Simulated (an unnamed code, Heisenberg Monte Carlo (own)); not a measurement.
# CoO: the spin model worked by hand

Given the computed couplings of CoO, work out by hand what they imply, and check the program's own numbers.

Method: PBEsol with U = 3.5 eV on Co d; plane-wave spin-polarised DFT, collinear, default PAW files, exchange couplings from one run's states, in the unnamed code.

In doubt: couplings from runs with rigid moments are approximate, which bears on exchange couplings and what follows from them.

## 1. The structure

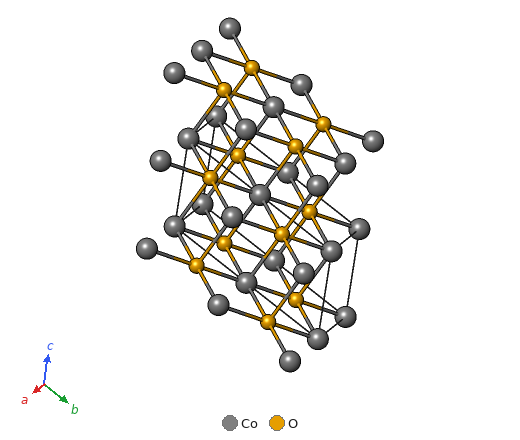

The cell as given, slightly off an axis (cobalt grey, oxygen orange). 2×1×2 cells are drawn. Some periodic images of atoms are drawn too.

## 2. The couplings

input.yaml reads:

```yaml
crystal:
  lattice:
    - [-1.508, 1.508, 2.1072475377]
    - [3.016, -3.016, 4.2144950754]
    - [1.508, 1.508, -2.1072475377]
  atoms:
    - { symbol: Co, position: [0.0, 0.0, 0.0], spin: 2.5 }
    - { symbol: Co, position: [0.0, 0.5, 0.0], spin: -2.5 }
    - { symbol: O, position: [0.5, 0.25, 0.0] }
    - { symbol: O, position: [0.5, 0.75, 0.0] }
magnetization:
  spin_polarized: true
kpoints:
  mp_grid: { grid: [14, 7, 14] }
  band_path:
    path:
      - [0.0, 0.0, 0.0]
      - [0.3445074879, -0.6890149759, 0.3445074879]
      - [0.6554925121, -0.3109850241, -0.3445074879]
      - [0.5, 0.0, -0.5]
      - [0.0, 0.0, 0.0]
      - [0.5, 0.5, -0.5]
      - [0.6859850241, 0.1280299517, -0.3140149759]
    npoints: 11
hamiltonian:
  xc: pbesol
  hubbard:
    sites: [{ species: Co, l: d, u_eff: 3.5, starting_ns: occupation_matrices }]
scf:
  occupations: { method: fermi_dirac, width: 0.02 }
  lower_state_search: "off"
output:
  write_bands: true
  eigenstates:
    nscf_kmesh: { grid: [14, 7, 14] }
    top_band: c46
    exchange_couplings: { magnetic: [{ species: Co }] }
checkpoint:
  read: ground.run
```

On the command line:

```sh
dft run input.yaml --threads 4 --pin off --max-ram 8192MiB --backend cpu --events-out ev --progress --plain --runs-dir out
```

Numbers of over 12 decimals in the logs are rounded to 6 here.

Log:

```text
[...]
k-point 1 ↑: bands = [... 19 lower, 11.4015, 11.5876, 11.7045, 12.0655, 15.3160, 15.6247, 16.4913, 16.6568, ... 4 higher]
  k-point 2 ↑: bands = [... 19 lower, 11.3805, 11.5723, 11.9349, 12.1196, 15.3318, 15.8911, 16.6512, 17.1802, ... 4 higher]
  k-point 371 ↓: bands = [... 19 lower, 11.6790, 11.8232, 12.1326, 12.5294, 15.5988, 16.4125, 16.4729, 20.8350, ... 4 higher]
Occupation matrices written to <dir>
[key lines of the parts left out:]
SCF converged after 16 iterations
Magnetization: 0.0000 μB (23.0000 up, 23.0000 down)
Free energy (F): -11302.976432 eV
Fermi energy:    13.994282 eV
```

The job ended after 13 min (4 threads of Intel Xeon 6975P-C (Granite Rapids), shared host; peak memory 2.3 GiB; 51 min of CPU time).

This run about the antiferromagnetic state, at constrained moments, gave the couplings below. The convention is E = −Σ J_ij e_i·e_j over ordered pairs of unit vectors, so every pair counts twice and J > 0 favours parallel moments. The Co atoms that carry the moments see the same couplings, so one of them stands for all; s is +1 for neighbours whose moment is parallel in this state and −1 for opposed ones.

```csv
distance (Å),neighbours z,s,J (meV)
3.00,4,+1,2.08
3.00,4,-1,0.377
3.02,2,+1,1.85
3.02,2,-1,0.403
4.21,2,-1,-7.7
4.27,4,-1,-7.63
```

Shells beyond 4.27 Å are left out: from this cut on the running sum stays, over the next shells, within 2.5 % of the sum out to 9.5 Å, so closeness to the program's value is partly built in; the exercise shows the formula.

## 3. The molecular field

Replace the neighbours of one spin by their thermal mean, ⟨e_j⟩ = s_j m ẑ. Since each pair enters the energy twice, the spin feels E = −h e_z with h = 2 J₀ m and J₀ = Σ z s J. A classical unit vector in this field has m = L(h/k_BT), and the Langevin function starts as L(x) ≈ x/3. A solution with m ≠ 0 first appears where 2 J₀/(3 k_BT) = 1.

| distance (Å) | z × s × J | term (meV) | running J₀ (meV) | 2 J₀/3k_B (K) |
| --- | --- | --- | --- | --- |
| 3.00 | 4 × (+1) × (2.08) | 8.32 | 8.32 | 64.4 |
| 3.00 | 4 × (-1) × (0.377) | -1.51 | 6.81 | 52.7 |
| 3.02 | 2 × (+1) × (1.85) | 3.7 | 10.5 | 81.3 |
| 3.02 | 2 × (-1) × (0.403) | -0.806 | 9.71 | 75.1 |
| 4.21 | 2 × (-1) × (-7.7) | 15.4 | 25.1 | 194 |
| 4.27 | 4 × (-1) × (-7.63) | 30.5 | 55.6 | 430 |

With k_B = 0.08617 meV/K: T = 2 × 55.63 / (3 × 0.08617) = 430 K. The program, summing all shells, gives 423 K.

## 4. Energies of other orders

The energy of a collinear order is −Σ z s J a spin, with the signs s of that order. Summed by program over every pair out to 9.5 Å, against the free energies of self-consistent runs at a smearing of 0.02 eV (meV a magnetic atom, above «antiferro q=(0,1/2,0) +−»; q in fractions of the reciprocal vectors of the smallest cell):

| typed order | from the couplings | self-consistent | largest moment (μB) |
| --- | --- | --- | --- |
| ferro + | 87.6 | 103 | 2.59 |
| antiferro q=(0,0,1/2) +− | 105 | 123 | 2.58 |
| antiferro q=(1/2,1/2,1/2) +− | 106 | 123 | 2.58 |

## 5. Summary of results

* J₀ from the table: 55.6 meV
* mean-field temperature by hand: 430 K
* mean-field temperature of the program: 423 K

In words: The table gives J₀ = 55.6 meV and a mean-field temperature of 430 K, 1.8 % from the program's value. Summed by distance, the neighbours at 4.27 Å support the order most, with 30.5 meV. The couplings miss the energies of the other orders by up to 15 %; leaving out the last 1 Å of pairs moves the sums by up to 0.180 meV. Fluctuations lower the estimate: 337 K by Tyablikov, 321 K by Monte Carlo (own code), smoothed heat-capacity peak and 360 K by its susceptibility peak, against 423 K in mean field.

**Limits.** Couplings at another state differ pair by pair by 35 % of their summed size (both at rigid moments); this tests the other formula, not the couplings tabled. In sibling runs with other settings (the Hubbard U, the kind of rotation and the functional; 1 of 3 at rigid moments) the mean-field temperature, where this order stays the lowest by its couplings, runs from 441 to 638 K. This exercise is set only for crystals whose listed pairs give the program's mean-field value within 4 %, so that agreement is no test of the method. Temperatures are for classical spins of fixed length. The cell is a database entry; whether it is the phase that this substance takes at low temperature was not checked, so the results belong to this structure alone. The program's own search for lower states was off in the run that this rests on.

[Logs and program files are shortened in this print: banners, set-up blocks, solver, clock and traceback lines can be left out without a mark of their own.]

[Logs are printed without paths, hosts, clocks, repeated set-up lines and the standing remarks that a program may print on its own settings, such as how far it seeks lower states.]

[Hosts, paths, dates, database ids (printed as entryN), source tags and the programs' standing remarks are cut or masked in the printed files.]

[Where a cell is said to come from a database of computed structures, the database is the Materials Project.]
